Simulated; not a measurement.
**Run report: Al, single-point calculation**

The run: single-point calculation of Al (C2/m, 2 atoms in the cell). Method and program: DFT, LDA, paw_fr, spin-orbit coupling.

The structure derives from a Materials Project entry.

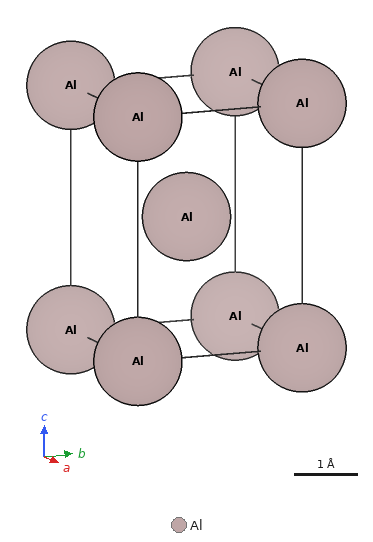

*The input geometry (spheres-only view of the reduced cell, seen slightly off an axis).*

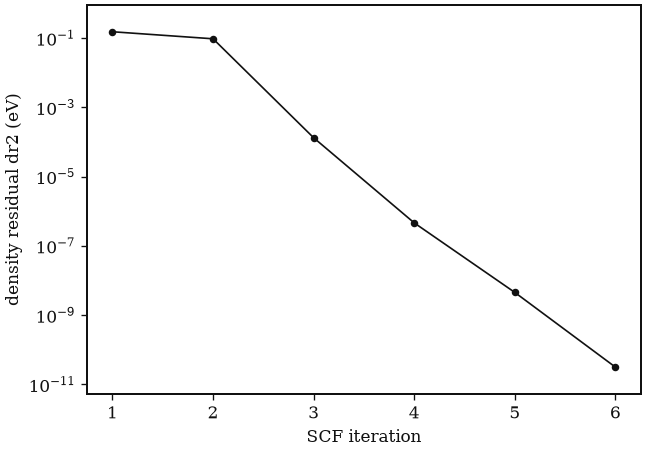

*Convergence of the self-consistent field: density residual dr2 against the SCF iteration.*

The residual falls at every step.

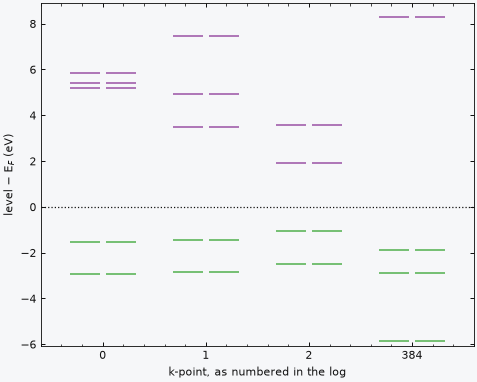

*Kohn–Sham levels near the Fermi level (dotted) at the few k-points that the log prints; levels within 0.02 eV of each other stand side by side.*

The system is metallic on the full mesh.

The input that produced these results follows, with the program's output.

Input file
```yaml
crystal:
  lattice:
    - [3.9621217785, 0.0, 0.0231007707]
    - [0.0, 3.9621891213, 0.0]
    - [-1.9693726614, 0.0, 1.9991732208]
  atoms:
    - { symbol: Al, position: [0.0, 0.0, 0.0] }
    - { symbol: Al, position: [0.5, 0.5, 0.0] }
basis:
  ecutwfc: "550 eV"
kpoints:
  mp_grid: { grid: [9, 9, 17] }
hamiltonian:
  xc: lda
  pseudopotentials: { kind: paw_fr }
scf:
  occupations: { method: gaussian, width: 0.1 }
output:
  forces: true
  eigenvalues: true
  stress: true
magnetization:
  noncollinear: true
  spin_orbit: true
```

Run as:
```bash
dft run input.yaml --threads 4 --pin off --max-ram 8192MiB --backend cpu --events-out ev --progress --plain --runs-dir out
```

Log
```
Engine: dft, x86_64-unknown-linux-gnu
Pseudopotentials: kind: paw_fr
Pseudopotential: Al, paw_fr, valence charge 3, recommended cutoff 420 eV (normal), Al.paw#standard-fr
Functional definition: SPW92
  exchange = slater_x
  correlation = pw_c
non-collinear run that drives no moment, with spin-orbit: no starting moment large enough to seed its density (crystal.atoms[].spin), no starting occupations that ask for one, no magnetisation constraint and no magnetic field, so the semilocal B_xc is pinned to zero
Crystal: 2 atoms, lattice volume = 31.565 Å³
Basis set: ecut = 550 eV, 929 PW (Γ)
Bands: 14, of which v1, the nominal top of the filled ones, is band 6 counted from 1 (5 counted from 0)
Symmetry: 8 space group operations + 8 with time reversal
Magnetic group: BNS 12.59 (UNI 66), of the structure as read, at distance tolerance 3.2e-5 Å
k-points: 385 of 1377
Projection manifold: j_resolved (fully-relativistic pseudo-atomic orbitals)
Non-local potential: Al, projectors of the file, l = 0: 2, l = 1: 4, l = 2: 2
PAW form: soft (Blöchl's): semilocal exchange-correlation on the pseudo side does not see the compensation charge
PAW frozen core: Al, regenerated for the run's functional, and the local potential with it (the file was generated under x = pbe(κ = 0.804, μ = 0.2195149727645171), c = pbe(β = 0.06672455060314922))
PAW one-centre angular grid: Al, 110 points (default); XC on 64 Gauss nodes
Initial density: superposition of atomic densities (chi_scale 0.1, normalization cell)
Initial wavefunctions: pseudopotential atomic-orbital guess
Functional: x = slater, c = lda
SCF iter   1: F=—  HF=-1025.864981 eV  |F-HF|=—  |Δ(HF+E_count)|=         —  Δρ=2.18e-2  dr2=1.52e-1  dr2_m=0.00e0 (ungated)  ethr=3.10e-3  |M|=0.00e0 ∫|m|=0.00e0 μB  |m|>n=0.0e0 m-floor=0.0e0 τ_xc=0.0e0  β_m=0.30  ⟨swp⟩=6.6  Hψ=25440  notcnv=0  defer=102
preconditioner: auto → none  [metal: Δε(μ)=0.009 eV  Ē_g=9.200 eV  σ=0.100 eV  W_gap=0.05  n_scr=2 (ndim 8)  ℏωp=16.2 eV  f_vac=0.000  D(μ)=0.78/eV (n_scr^D=2)  sad-step TF]
SCF iter   2: F=—  HF=-1025.820523 eV  |F-HF|=—  |Δ(HF+E_count)|=   4.45e-2  Δρ=1.72e-2  dr2=9.52e-2  dr2_m=0.00e0 (ungated)  ethr=2.54e-3  |M|=0.00e0 ∫|m|=0.00e0 μB  |m|>n=0.0e0 m-floor=0.0e0 τ_xc=0.0e0  β_m=0.65  ⟨swp⟩=1.0  Hψ=4235  notcnv=0  defer=136
SCF iter   3: F=—  HF=-1025.758901 eV  |F-HF|=—  |Δ(HF+E_count)|=   6.16e-2  Δρ=6.78e-4  dr2=1.32e-4  dr2_m=0.00e0 (ungated)  ethr=1.59e-3  |M|=0.00e0 ∫|m|=0.00e0 μB  |m|>n=0.0e0 m-floor=0.0e0 τ_xc=0.0e0  β_m=0.77  ⟨swp⟩=1.9  Hψ=2783  notcnv=0  defer=184
SCF iter   4: F=—  HF=-1025.758627 eV  |F-HF|=—  |Δ(HF+E_count)|=   2.74e-4  Δρ=6.29e-5  dr2=4.60e-7  dr2_m=0.00e0 (ungated)  ethr=2.19e-6  |M|=0.00e0 ∫|m|=0.00e0 μB  |m|>n=0.0e0 m-floor=0.0e0 τ_xc=0.0e0  β_m=0.85  ⟨swp⟩=2.1  Hψ=3199  notcnv=0  defer=216
SCF iter   5: F=—  HF=-1025.758626 eV  |F-HF|=—  |Δ(HF+E_count)|=   1.06e-6  Δρ=6.05e-6  dr2=4.52e-9  dr2_m=0.00e0 (ungated)  ethr=1.67e-9  |M|=0.00e0 ∫|m|=0.00e0 μB  |m|>n=0.0e0 m-floor=0.0e0 τ_xc=0.0e0  β_m=0.91  ⟨swp⟩=8.3  Hψ=15490  notcnv=0
SCF iter   6: F=-1025.758626 eV  HF=-1025.758626 eV  |F-HF|=8.87e-12  |Δ(HF+E_count)|=   2.88e-9  Δρ=3.19e-7  dr2=3.15e-11  dr2_m=0.00e0 (ungated)  ethr=7.53e-11  |M|=0.00e0 ∫|m|=0.00e0 μB  |m|>n=0.0e0 m-floor=0.0e0 τ_xc=0.0e0  ⟨swp⟩=1.2  Hψ=6900  notcnv=0
SCF 1 converged in 6 iterations: F = -1025.758626 eV  dr2 = 3.15e-11
  greatest PAW one-centre occupation: 0.458 electrons in one spin orbital (limit 2), on the Al atom at site 1 (counted from 0), in its partial waves of l = 0
SCF converged after 6 iterations
Magnetization: |M| = 0.0000 μB,  M = (+0.0000, +0.0000, +0.0000) μB
Absolute magnetization: 0.0000 μB (∫|m|)
  site 0: m = (+0.0000, +0.0000, +0.0000) μB, |m| = 0.0000 μB  (R = 1.16 Å)
  site 1: m = (+0.0000, +0.0000, +0.0000) μB, |m| = 0.0000 μB  (R = 1.16 Å)
Free energy (F): -1025.758626 eV
Harris-Foulkes:  -1025.758626 eV  (|F-HF|=8.87e-12)
Internal energy: -1025.754741 eV  (E = F + TS)
E sigma→0 (E₀):  -1025.756683 eV
Entropy (-TS):   -0.003885 eV (-1.943 meV/atom)
Fermi energy:    8.231779 eV
--- Per-component energies (eV) ---
  E_band       = 22.055714
  E_kinetic    = 47.051416
  E_local      = 19.909938  (includes V_loc(G=0)·N_el)
  E_nonlocal   = 22.090607
  E_hartree    = 0.218036
  E_xc         = -79.255965
  E_vxc        = -59.337121  (∫ρ·V_xc dr)
  E_paw        = -886.657149  (= ΣΔE_a)
  E_vpaw       = -8.095197  (= ΣTr[D̂ρ^β])
  E_aug_tail   = -0.000003  (compensation charges beyond the density's cutoff)
  E_ewald      = -149.223122
  E_core_change = 0.111502  (= ΣΔE_core)
  E_smearing   = -0.003885  (= −TS)
  E_closure    = 0.000000  (closes the sum)
  Σ components = -1025.758626   (vs F -1025.758626, Δ=0.00e0)
--- Forces (eV/Å), atoms counted from 1 ---
  atom   1  Al    -0.00000000     0.00000000     0.00000000
  atom   2  Al     0.00000000     0.00000000    -0.00000000
  max |Σ_I F_I| component: 4.31e-32 eV/Å
--- Stress (GPa, compression-positive) ---
        0.786114       0.000000      -0.006236
        0.000000      -0.159400       0.000000
       -0.006236       0.000000       0.030015
  P = ⅓ Tr σ = 0.2189 GPa (2.189 kbar)
--- Band table (eV; the first three rows and the last of 385) ---
  k-point 0: bands = ["-3.2004", "-3.2004", "5.2815", "5.2815", "6.6792", "6.6792", "13.4113", "13.4113", "13.6439", "13.6439", "14.0863", "14.0863", "17.4757", "17.4757"]
  k-point 1: bands = ["-3.0741", "-3.0741", "5.3960", "5.3960", "6.8003", "6.8003", "11.7354", "11.7354", "13.1637", "13.1637", "15.6973", "15.6973", "18.4337", "18.4337"]
  k-point 2: bands = ["-2.6958", "-2.6958", "5.7398", "5.7398", "7.1584", "7.1584", "10.1280", "10.1280", "11.8109", "11.8109", "17.9876", "17.9876", "18.4405", "18.4405"]
  k-point 384: bands = ["1.3800", "1.3800", "2.3850", "2.3850", "5.3562", "5.3562", "6.3367", "6.3367", "16.5435", "16.5435", "17.4055", "17.4055", "17.8292", "17.8292"]
```

Summary

```csv
quantity,value
outcome,converged
space group (tolerance 0.01 Å),C2/m (12)
electrons treated,6
free energy,−1025.7586 eV
Fermi energy,8.232 eV
gap on the k-point mesh,none (metallic)
net moment of the cell,0.00 μB
integrated absolute moment,0.00 μB
pressure,0.22 GPa
largest force (length of the vector),under 0.001 eV/Å
hardware,"4 threads of Intel Xeon @ 2.50GHz (Skylake/Cascade Lake), 32 GiB of memory available, shared host"
wall time,7.5 s (CPU time 28 s)
peak memory,0.75 GiB
```

Remarks

Settings chosen away from the usual ones: hamiltonian.pseudopotentials set to {"kind": "paw_fr"}; magnetization set to {"noncollinear": true, "spin_orbit": true}; basis.ecutwfc set to 550 eV (from 420).
